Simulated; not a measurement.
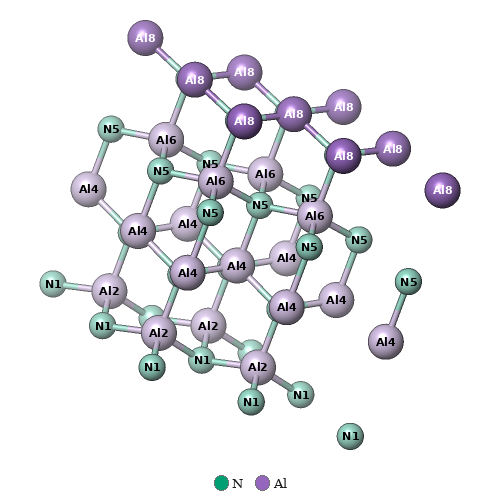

The system is C on an AlN(001) slab cut from the P6_3mc phase, its upper half relaxed before the scan (8 atoms of substrate and one adsorbate in a 1 × 1 cell); the picture shows it without the atoms that are moved over the map. 
- C is moved over the surface cell; relaxed at each place: the height of the adsorbate's atoms; substrate rigid; the origin of the map has the adsorbate above Al8.
- Places are given modulo a cell vector. The map is drawn in real space over the plane of the surface.
- The scan uses a 6 × 6 grid; 10 points were computed and 26 follow by symmetry.
- Energies are in eV, from the lowest grid point.
- Energies and slopes of some neighbouring points disagree (a jump in structure or state, or too coarse a mesh). The magnetic moment jumps between some neighbouring points. With one adsorbate in each 1 × 1 cell, its nearest image is 3.1 Å away, so neighbouring adsorbates interact.
- The calculation used an electronic-structure code, DFT PBE, scalar-relativistic, plane waves, PAW. Settings: cutoff 420 eV, k-mesh 9×9×1, gaussian smearing 0.05 eV, spin-polarised.

Range: position of C9 along the first surface vector from 0.000 to 0.833; position of C9 along the second surface vector from 0.000 to 0.833.

Question: What will the energy surface look like?

Answer: The lowest grid point is at a threefold hollow over a second-layer N atom, (2/6, 4/6) of the cell vectors. The highest grid point, (1/6, 2/6) of the cell vectors [nearest 1 Al at 2.11 Å], lies 0.71 eV above the lowest. At the lowest point the adsorbate has 1 N at 1.63 Å as nearest neighbours, at the highest 1 Al at 2.11 Å. Its relaxed height above the top atom is 1.12 Å at the lowest and 1.91 Å at the highest point.

```
second ↓, first →   0/6   1/6   2/6   3/6   4/6   5/6
              5/6  0.66  0.71  0.39  0.39  0.71  0.66
              4/6  0.70  0.39  0.00  0.39  0.70  0.65
              3/6  0.38  0.39  0.39  0.38  0.66  0.66
              2/6  0.70  0.71  0.70  0.66  0.67  0.66
              1/6  0.66  0.66  0.65  0.66  0.66  0.65
              0/6  0.66  0.66  0.70  0.38  0.70  0.66
```

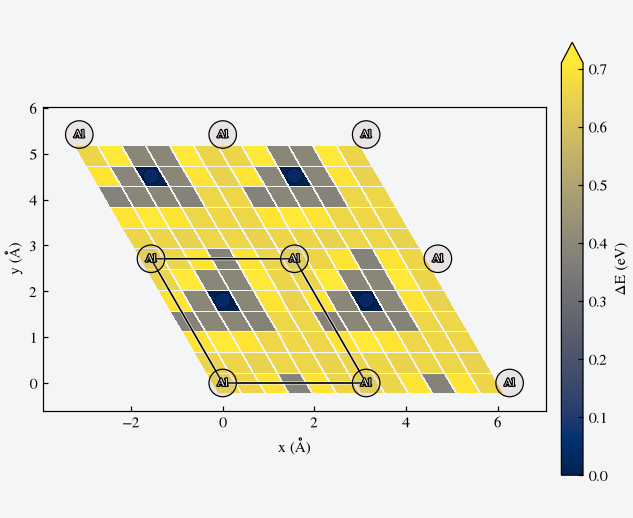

In the figure: one coloured cell a grid point, labelled circles for the atoms of the top layer and small ones for the second layer, the outline of one cell of the 2 × 2 shown, one colour for all values above the top of the scale.

Each point was launched as `dft run input.yaml --threads 1 --pin off --max-ram 3072MiB --backend cpu --events-out ev --progress --plain --runs-dir out`. Time for the 10 points that were run: 32 min on 1 thread of Arm Neoverse V2 (shared host).

PAW datasets: the set soft_1.
